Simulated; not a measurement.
**Predicting a coupling of CuO (Tenorite) from a short series in isotropic strain**

How does one exchange coupling of CuO (Tenorite) follow strain? One row of the series is withheld as a test of the fit.

Method: PBEsol with U = 6 eV on Cu d; plane-wave spin-polarised DFT, collinear, PAW, exchange couplings from one run's states; PAW set soft_1.

In doubt: couplings from runs with rigid moments are approximate, which bears on exchange couplings and what follows from them.

### 1. Starting point

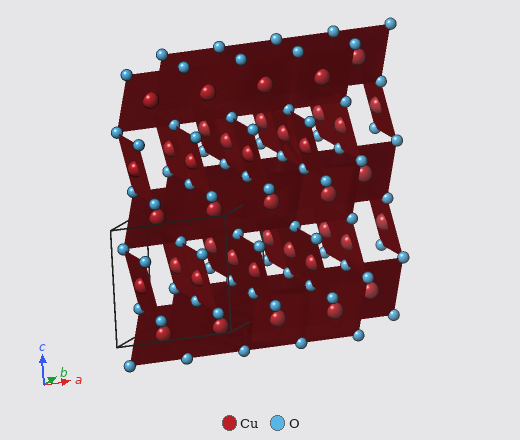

The cell as given, slightly off an axis (copper red, oxygen blue). 2×2×2 cells are drawn. Some periodic images of atoms are drawn too.

As a file:

```cif
data_structure
_symmetry_space_group_name_H-M 'P 1'
_symmetry_Int_Tables_number 1
_cell_length_a 5.8010
_cell_length_b 4.6837
_cell_length_c 5.1288
_cell_angle_alpha 99.540
_cell_angle_beta 97.690
_cell_angle_gamma 36.157
_cell_volume 81.08
loop_
_atom_site_label
_atom_site_type_symbol
_atom_site_fract_x
_atom_site_fract_y
_atom_site_fract_z
_atom_site_occupancy
Cu1 Cu 0.75000 0.50000 0.00000 1
Cu2 Cu 0.25000 0.50000 0.00000 1
Cu3 Cu 0.25000 0.00000 0.50000 1
Cu4 Cu 0.75000 0.00000 0.50000 1
O5 O 0.08160 0.41840 0.25000 1
O6 O 0.58160 0.41840 0.25000 1
O7 O 0.91840 0.58160 0.75000 1
O8 O 0.41840 0.58160 0.75000 1
```

### 2. The reference run

input.yaml

```yaml
crystal:
  lattice:
    - [4.6837, -3.4226, 0.0]
    - [4.6837, 0.0, 0.0]
    - [-0.8500274268, 0.0, 5.0578693947]
  atoms:
    - { symbol: Cu, position: [0.75, 0.5, 0.0], spin: 0.5 }
    - { symbol: Cu, position: [0.25, 0.5, 0.0], spin: -0.5 }
    - { symbol: Cu, position: [0.25, 0.0, 0.5], spin: 0.5 }
    - { symbol: Cu, position: [0.75, 0.0, 0.5], spin: -0.5 }
    - { symbol: O, position: [0.0816, 0.4184, 0.25] }
    - { symbol: O, position: [0.5816, 0.4184, 0.25] }
    - { symbol: O, position: [0.9184, 0.5816, 0.75] }
    - { symbol: O, position: [0.4184, 0.5816, 0.75] }
magnetization:
  spin_polarized: true
kpoints:
  mp_grid: { grid: [5, 10, 6] }
  band_path:
    path:
      - [0.0, 0.0, 0.0]
      - [-0.5, 0.0, 0.0]
      - [-0.5, 0.0, 0.5]
      - [0.0, 0.0, 0.5]
      - [0.0, 0.0, 0.0]
      - [-0.5, -0.5, 0.5]
      - [-1.0, -0.5, 0.5]
    npoints: 11
hamiltonian:
  xc: pbesol
  hubbard:
    sites: [{ species: Cu, l: d, u_eff: 6.0, starting_ns: occupation_matrices }]
    projectors: ortho-atomic
  pseudopotentials: { kind: paw, paw: { folder: soft_1 }, xc_functional: pbe }
scf:
  occupations: { method: fermi_dirac, width: 0.05 }
  lower_state_search: "off"
output:
  write_bands: true
  eigenstates:
    nscf_kmesh: { grid: [5, 10, 6] }
    top_band: c100
    exchange_couplings: { magnetic: [{ species: Cu }], moments: rigid }
checkpoint:
  read: ground.run
```

Launch:

```console
dft run input.yaml --threads 4 --pin off --max-ram 8192MiB --backend cpu --events-out ev --progress --plain --runs-dir out
```

Numbers of over 12 decimals in the logs are rounded to 6 here.

What it wrote:

```text
[...]
k-point 1 ↑: bands = [... 46 lower, 9.0619, 9.1725, 10.0144, 11.1096, 12.6050, 12.8038, 13.6377, 15.3008, ... 8 higher]
  k-point 2 ↑: bands = [... 46 lower, 9.3591, 9.4069, 9.9981, 10.7456, 12.4249, 12.4695, 14.5710, 15.9874, ... 8 higher]
  k-point 95 ↓: bands = [... 46 lower, 8.9625, 8.9625, 9.8770, 9.8770, 12.3186, 12.3186, 17.3267, 17.3267, ... 8 higher]
Occupation matrices written to <dir>
[key lines of the parts left out:]
SCF converged after 14 iterations
Magnetization: -0.0000 μB (50.0000 up, 50.0000 down)
Free energy (F): -28588.525458 eV
Fermi energy:    11.439130 eV
```

It took 1.7 min on 4 threads of Arm Neoverse V1, shared host; peak memory 1.8 GiB; 6.6 min of CPU time.

The state is antiferromagnetic, the couplings are taken by the formula for rigid moments, and E = −Σ J_ij e_i·e_j over ordered pairs of unit vectors. The series follows the Cu–Cu pairs at 3.75 Å that are the strongest in this run. The other runs scale the cell and the atoms with it by 1 + ε, without relaxing, and converge the same order anew.

### 3. The series

| strain ε (%) | J (meV) | mean-field temperature (K) | largest moment (μB) | cheapest rotation on the mesh | gap |
| --- | --- | --- | --- | --- | --- |
| -4 | -16.81 | 362 | 0.53 | negative | open |
| -2 | -15.65 | 336 | 0.54 | negative | open |
| -1 | -15.09 | 323 | 0.54 | negative | open |
| 0 | -14.57 | 312 | 0.54 | negative | open |
| +1 | -14.06 | 301 | 0.54 | negative | open |
| +2 | ? | ? | ? | ? | ? |
| +4 | -12.65 | 276 | 0.54 | negative | open |

The cheapest rotation is the lowest energy of a small turn of the moments; a negative one marks a state that is not the lowest by its couplings. Wanted: J at strain ε = +2 %.

### 4. The fit

J is a net of several terms, and no law is assured; as a first guess try a power of the distance, |J| ∝ d^(−n), a straight line of ln|J| against ln(1 + ε): ln|J| = a + b ln(1 + ε), with n = −b.

| x = ln(1 + ε) | y = ln\|J\| | x − x̄ | y − ȳ | fit |
| --- | --- | --- | --- | --- |
| -0.04082 | 2.822 | -0.0372 | 0.131 | 2.823 |
| -0.02020 | 2.750 | -0.0166 | 0.0594 | 2.750 |
| -0.01005 | 2.714 | -0.00640 | 0.0230 | 2.714 |
| 0 | 2.679 | 0.00365 | -0.0121 | 2.678 |
| 0.009950 | 2.643 | 0.0136 | -0.0477 | 2.643 |
| 0.03922 | 2.538 | 0.0429 | -0.153 | 2.539 |

With x̄ = -0.003651 and ȳ = 2.691, least squares gives b = Σ(x − x̄)(y − ȳ)/Σ(x − x̄)² = -3.554 and a = ȳ − b x̄ = 2.678. At x = 0.01980 the line gives y = 2.608, so J = -13.6 meV.

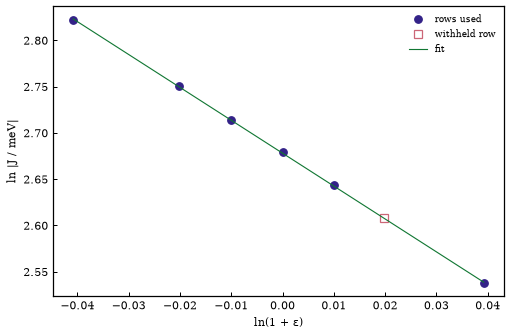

The straight-line fit, with the withheld run beside it.

### 5. Outcome

```yaml
j_predicted_by_the_fit: -13.6 meV
j_of_the_withheld_run: -13.6 meV
mean_field_temperature_of_the_withheld_run: 292 K
largest_moment_of_the_withheld_run: 0.540 μB
its_cheapest_rotation_and_gap: negative, open
```

**Reading.** The fit predicts -13.6 meV, and the withheld run gave -13.6 meV: a miss of under 1 %. The line holds the rows used within 1 % of J. The mean exponent is n = 3.6; between neighbouring rows it runs from 3.5 to 3.6. In 7 of the 7 runs the program gave no Tyablikov temperature (state not lowest). In every row the state is not the lowest by its own couplings, so another order may lie lower. Where the cheapest rotation is negative the state is not the lowest by its own couplings, or nearly so, and the mean-field temperature can be that of another order; the fit is made on J alone. At constrained moments the reference run gives -14.9 meV for these pairs.

What this leaves open: Computed site moments are counted inside spheres whose size follows the cell. Couplings at rigid moments can miss size and sign. Atoms were strained with the cell and not relaxed. Temperatures are mean-field values for classical spins, which lie above the model's own transition. Against total energies, these couplings put the other orders at 5.3 meV («antiferro +−», self-consistent 9.7), 23 meV («antiferro q=(1/2,1/2,1/2) +−+−», self-consistent 27), 38 meV («antiferro q=(0,1/2,0) +−+−», self-consistent 35) and 71 meV («ferro ++», self-consistent 82) a magnetic atom above «antiferro q=(1/2,1/2,0) +−+−» (free energies at a smearing of 0.05 eV; pairs out to 7.8 Å, the last 1 Å of which moves the sums by up to 6.1 meV; q in fractions of the reciprocal vectors of the smallest cell). The cell is a database entry; whether it is the phase that this substance takes at low temperature was not checked, so the results belong to this structure alone. The program's own search for lower states was off in the run that this rests on.

[Logs and program files are shortened in this print: banners, set-up blocks, solver, clock and traceback lines can be left out without a mark of their own.]

[Logs are printed without paths, hosts, clocks, repeated set-up lines and the standing remarks that a program may print on its own settings, such as how far it seeks lower states.]

[Hosts, paths, dates, database ids (printed as entryN), source tags and the programs' standing remarks are cut or masked in the printed files.]

[Where a cell is said to come from a database of computed structures, the database is the Materials Project.]
